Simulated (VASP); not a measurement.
**Single-point calculation, with input and output: RbFeF3 (part 1 of 2)**

RbFeF3 (P1, 5 atoms in the cell), computed with Kohn-Sham DFT of a periodic cell, PBE, VASP PAW PBE potentials, recommended, spin-polarised (VASP 6.6.1).

The structure derives from a Materials Project entry. It belongs to a series of runs on one base structure; here: LREAL = LREAL=False; atoms moved at random by about 0.02 A.

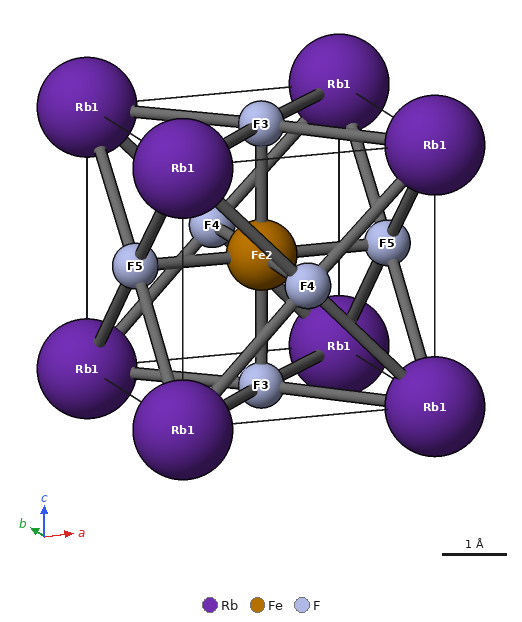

Figure 1. The input geometry (ball-and-stick view of the cell of the calculation, seen slightly off an axis; atoms are numbered from 1 in the order of the input).

INCAR:
```
  PREC = Accurate
  ENCUT = 520
  EDIFF = 1E-7
  ISMEAR = 0
  SIGMA = 0.02
  LREAL = F
  LASPH = T
  NELM = 100
  ALGO = Fast
  ISIF = 2
  LWAVE = F
  LCHARG = F
  ISPIN = 2
  MAGMOM = 0 3 0 0 0
  LORBIT = 11
  LMAXMIX = 4
  GGA = PE
```

KPOINTS:
```
regular mesh
0
Gamma
  5 5 5
```

POSCAR:
```
RbFeF3
1.0
    4.2206950000      0.0000000000      0.0000000000
    0.0000000000      4.2206950000      0.0000000000
    0.0000000000      0.0000000000      4.2206950000
Rb Fe F
1 1 3
Direct
    0.0009050000      0.0007730000     -0.0059930000
    0.5041820000      0.5025100000      0.5012020000
    0.5002080000      0.4961730000      0.0044960000
    0.4981320000      0.0036610000      0.5001260000
    0.0021790000      0.5003090000      0.5035770000
```

Launched with:
```bash
cat potpaw_PBE.64/Rb_sv/POTCAR potpaw_PBE.64/Fe/POTCAR potpaw_PBE.64/F/POTCAR > POTCAR
mpirun -np 1 vasp_std > vasp.out
```

OSZICAR:
```
N       E                     dE             d eps       ncg     rms          rms(c)
DAV:   1     0.374855402971E+03    0.37486E+03   -0.19192E+04  6300   0.155E+03
DAV:   2     0.663347488508E+01   -0.36822E+03   -0.35154E+03  7466   0.383E+02
DAV:   3    -0.280549720506E+02   -0.34688E+02   -0.34244E+02  7931   0.135E+02
DAV:   4    -0.290907133474E+02   -0.10357E+01   -0.10336E+01  8868   0.234E+01
DAV:   5    -0.291220894797E+02   -0.31376E-01   -0.31359E-01  8570   0.321E+00    0.172E+01
RMM:   6    -0.259077949100E+02    0.32143E+01   -0.19388E+01  6853   0.326E+01    0.205E+01
RMM:   7    -0.260597650830E+02   -0.15197E+00   -0.30698E+00  8053   0.125E+01    0.948E+00
RMM:   8    -0.260615475982E+02   -0.17825E-02   -0.59487E-01  7681   0.355E+00    0.613E+00
RMM:   9    -0.260511648019E+02    0.10383E-01   -0.23028E-01  7184   0.394E+00    0.215E+00
RMM:  10    -0.260440447352E+02    0.71201E-02   -0.33610E-02  8103   0.134E+00    0.703E-01
RMM:  11    -0.260424273791E+02    0.16174E-02   -0.21592E-02  8528   0.864E-01    0.191E-01
RMM:  12    -0.260432625906E+02   -0.83521E-03   -0.50728E-03  9970   0.396E-01    0.189E-01
RMM:  13    -0.260434775769E+02   -0.21499E-03   -0.10519E-03 11137   0.134E-01    0.213E-01
RMM:  14    -0.260433437983E+02    0.13378E-03   -0.93036E-04  9347   0.177E-01    0.151E-01
RMM:  15    -0.260431239016E+02    0.21990E-03   -0.51709E-04  9388   0.140E-01    0.841E-02
RMM:  16    -0.260431188188E+02    0.50829E-05   -0.77617E-04  9686   0.170E-01    0.549E-02
RMM:  17    -0.260431075446E+02    0.11274E-04   -0.17400E-04  9377   0.830E-02    0.413E-02
RMM:  18    -0.260431224069E+02   -0.14862E-04   -0.84004E-05  9752   0.487E-02    0.439E-02
RMM:  19    -0.260431326118E+02   -0.10205E-04   -0.65200E-05  9768   0.444E-02    0.468E-02
RMM:  20    -0.260431143578E+02    0.18254E-04   -0.42921E-05  9309   0.419E-02    0.276E-02
RMM:  21    -0.260431170572E+02   -0.26994E-05   -0.70041E-05  9700   0.494E-02    0.217E-02
RMM:  22    -0.260431179706E+02   -0.91333E-06   -0.20601E-05  9065   0.294E-02    0.151E-02
RMM:  23    -0.260431200255E+02   -0.20549E-05   -0.18314E-05  9070   0.272E-02    0.776E-03
RMM:  24    -0.260431209132E+02   -0.88771E-06   -0.10509E-05  9261   0.200E-02    0.412E-03
RMM:  25    -0.260431213710E+02   -0.45784E-06   -0.55354E-06  8426   0.100E-02    0.306E-03
RMM:  26    -0.260431216372E+02   -0.26616E-06   -0.40052E-06  8421   0.881E-03    0.196E-03
RMM:  27    -0.260431219754E+02   -0.33823E-06   -0.26848E-06  7540   0.706E-03    0.172E-03
RMM:  28    -0.260431221738E+02   -0.19843E-06   -0.18336E-06  6934   0.522E-03    0.116E-03
RMM:  29    -0.260431223215E+02   -0.14769E-06   -0.14822E-06  6418   0.446E-03    0.572E-04
RMM:  30    -0.260431224380E+02   -0.11644E-06   -0.10443E-06  6101   0.352E-03    0.577E-04
RMM:  31    -0.260431225238E+02   -0.85840E-07   -0.85084E-07  5596   0.290E-03
   1 F= -.26043123E+02 E0= -.26042652E+02  d E =-.940697E-03  mag=     4.0000
```

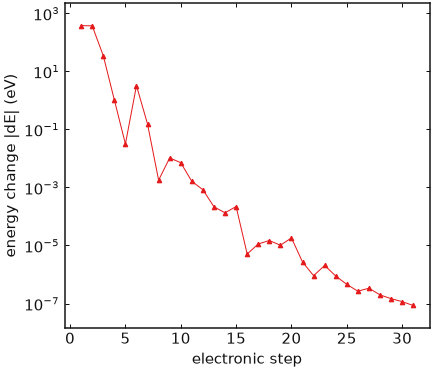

Figure 2. Convergence of the self-consistent field: energy change |dE| against the electronic step. It takes 31 electronic steps. The density is held fixed in the first few steps, and dE rises again when its update begins.

Parts of OUTCAR:
```
PREC = Accurate
   ENCUT = 520
   EDIFF = 1E-7
   ISMEAR = 0
   LREAL = F
   LASPH = T
   NELM = 100
   ISIF = 2
   ISPIN = 2
   LORBIT = 11
   GGA = PE

 Found     63 irreducible k-points:

 Following reciprocal coordinates:
            Coordinates               Weight
  0.000000  0.000000  0.000000      1.000000
  0.200000  0.000000  0.000000      2.000000
  0.000000  0.200000  0.000000      2.000000
  0.000000  0.000000  0.200000      2.000000
  0.400000  0.000000  0.000000      2.000000
  0.000000  0.400000  0.000000      2.000000
   k-points           NKPTS =     63   k-points in BZ     NKDIM =     63   number of bands    NBANDS=     25
   number of dos      NEDOS =    301   number of ions     NIONS =      5
   total plane-waves  NPLWV =  32768
   dimension x,y,z NGX =    32 NGY =   32 NGZ =   32
   dimension x,y,z NGXF=    64 NGYF=   64 NGZF=   64
   ions per type =               1   1   3
   NGX,Y,Z   is equivalent  to a cutoff of  12.60, 12.60, 12.60 a.u.
   NGXF,Y,Z  is equivalent  to a cutoff of  25.21, 25.21, 25.21 a.u.
 SYSTEM =  unknown system
   PREC   = accura    normal or accurate (medium, high low for compatibility)
   ISTART =      0    job   : 0-new  1-cont  2-samecut
   ICHARG =      2    charge: 1-file 2-atom 10-const
   ISPIN  =      2    spin polarized calculation?
   LNONCOLLINEAR =      F non collinear calculations
   LSORBIT =      F    spin-orbit coupling
   LASPH  =      T    aspherical Exc in radial PAW
   ENCUT  =  520.0 eV  38.22 Ry    6.18 a.u.   7.85  7.85  7.85*2*pi/ulx,y,z
   NELM   =    100;   NELMIN=  2; NELMDL= -5     # of ELM steps
   EDIFF  = 0.1E-06   stopping-criterion for ELM
   LREAL  =      F    real-space projection
   EDIFFG = 0.1E-05   stopping-criterion for IOM
   NSW    =      0    number of steps for IOM
   IBRION =     -1    ionic relax: 0-MD 1-quasi-New 2-CG
   NFREE  =      0    steps in history (QN), initial steepest desc. (CG)
   ISIF   =      2    stress and relaxation
   ISYM   =      2    0-nonsym 1-usesym 2-fastsym
   POTIM  = 0.5000    time-step for ionic-motion
   TEBEG  =    0.0;   TEEND  =   0.0 temperature during run
   PSTRESS=    0.0 pullay stress
   NELECT =      38.0000    total number of electrons
   NUPDOWN=      -1.0000    fix difference up-down
   EMIN   =  10.00;   EMAX   =-10.00  energy-range for DOS
   EFERMI =   0.00;   METHOD = LEGACY
   ISMEAR =     0;   SIGMA  =   0.02  broadening in eV -4-tet -1-fermi 0-gaus
   EFERMI_NEDOS =   21; number of points for ismear=-14 and -15
   IALGO  =     68    algorithm
   IMIX   =      4    mixing-type and parameters
     AMIX     =   0.40;   BMIX     =  1.00
     AMIX_MAG =   1.60;   BMIX_MAG =  1.00
  volume/ion in A,a.u.               =      15.04       101.48
  Fermi-wavevector in a.u.,A,eV,Ry     =   1.304023  2.464247 23.136395  1.700477
  Thomas-Fermi vector in A             =   2.434987
   LORBIT       =     11    0 simple, 1 ext, 2 COOP (PROOUT), +10 PAW based schemes
   GGA     = PE    functional components
   LHFCALC =     F    Hartree Fock is set to
   AEXX    =    0.0000 exact exchange contribution
   IVDW    =     0    specifies the selected vdW correction
   LEPSILON=     F    determine dielectric tensor
   LRPA    =     F    only Hartree local field effects (RPA)
 spin polarized calculation
 RMM-DIIS sequential band-by-band and
 Gauss-broadening in eV      SIGMA  =   0.02
  energy-cutoff  :      520.00
  volume of cell :       75.19
 maximum number of plane-waves:      2043
   NGX = 15   NGY = 15   NGZ = 15

 number of electron      37.9999983 magnetization       3.9999993

 Free energy of the ion-electron system (eV)
  ---------------------------------------------------
  ext. energy  EPLUGINS =         0.00000000
  ---------------------------------------------------
  free energy    TOTEN  =       -26.04312252 eV

  energy without entropy =      -26.04218183  energy(sigma->0) =      -26.04265218

 E-fermi :   2.5768     XC(G=0):  -9.5658     alpha+bet : -8.5992

 val. band max:        2.5747799451   @ k =  -0.2000  -0.2000   0.2000
 cond. band min:       2.5810588312   @ k =   0.2000   0.4000   0.2000
 fundamental gap:      0.0062788862
 Fermi energy:         2.5767728944

 spin component 1

 k-point     1 :       0.0000    0.0000    0.0000
  band No.  band energies     occupation
      1     -24.2599      1.00000
      2     -21.8574      1.00000
      3     -21.5223      1.00000
      4     -21.4981      1.00000
      5      -8.3693      1.00000
      6      -8.3669      1.00000
      7      -8.3663      1.00000
      8      -4.1773      1.00000
      9      -4.1769      1.00000
     10      -4.1468      1.00000
     11      -2.6653      1.00000
     12      -2.6550      1.00000
     13      -2.6542      1.00000
     14      -2.4065      1.00000
     15      -2.4055      1.00000
     16      -2.4038      1.00000
     17      -1.0273      1.00000
     18      -0.8994      1.00000
     19      -0.8982      1.00000
     20      -0.8207      1.00000
     21      -0.7519      1.00000
     22       3.9521      0.00000
     23       7.7372      0.00000
     24       7.7416      0.00000
     25      10.5812      0.00000

 k-point     2 :       0.2000    0.0000    0.0000
  band No.  band energies     occupation
      1     -24.2403      1.00000
      2     -21.8400      1.00000
      3     -21.5400      1.00000
      4     -21.5001      1.00000
      5      -8.3717      1.00000
      6      -8.3353      1.00000
      7      -8.3325      1.00000
      8      -4.5245      1.00000
      9      -4.1735      1.00000
     10      -4.1439      1.00000
     11      -2.8404      1.00000
     12      -2.8247      1.00000
     13      -2.7952      1.00000
     14      -2.7143      1.00000
     15      -2.5073      1.00000
     16      -2.4987      1.00000
     17      -0.8951      1.00000
     18      -0.7980      1.00000
     19      -0.7684      1.00000
     20      -0.6765      1.00000
     21      -0.3126      1.00000
     22       4.6311      0.00000
     23       8.0418      0.00000
     24       8.1191      0.00000
     25      10.3418      0.00000

 k-point     3 :       0.0000    0.2000    0.0000
  band No.  band energies     occupation
      1     -24.2402      1.00000
      2     -21.8448      1.00000
      3     -21.5213      1.00000
      4     -21.5141      1.00000
      5      -8.3740      1.00000
      6      -8.3328      1.00000
      7      -8.3324      1.00000
      8      -4.4882      1.00000
      9      -4.1752      1.00000
     10      -4.1748      1.00000
     11      -2.8203      1.00000
     12      -2.8063      1.00000
     13      -2.7911      1.00000
     14      -2.7267      1.00000
     15      -2.5164      1.00000
     16      -2.5153      1.00000
     17      -1.0234      1.00000
     18      -0.8199      1.00000
     19      -0.6772      1.00000
     20      -0.6744      1.00000
     21      -0.2646      1.00000
     22       4.6320      0.00000
     23       8.0448      0.00000
     24       8.1180      0.00000
     25      10.3718      0.00000

 k-point     4 :       0.0000    0.0000    0.2000
  band No.  band energies     occupation
      1     -24.2403      1.00000
      2     -21.8402      1.00000
      3     -21.5391      1.00000
      4     -21.5007      1.00000
      5      -8.3710      1.00000
      6      -8.3353      1.00000
      7      -8.3330      1.00000
      8      -4.5241      1.00000
      9      -4.1732      1.00000
     10      -4.1437      1.00000
     11      -2.8339      1.00000
     12      -2.8256      1.00000
     13      -2.8002      1.00000
     14      -2.7127      1.00000
     15      -2.5076      1.00000
     16      -2.5008      1.00000
     17      -0.8946      1.00000
     18      -0.7979      1.00000
     19      -0.7694      1.00000
     20      -0.6794      1.00000
     21      -0.3109      1.00000
     22       4.6307      0.00000
     23       8.0425      0.00000
     24       8.1206      0.00000
     25      10.4046      0.00000
```

The PBE single point behind this (5 atoms in its input) needed 3.7 min on one MPI rank of Intel Xeon Platinum 8488C (Sapphire Rapids). The host was shared with other jobs.
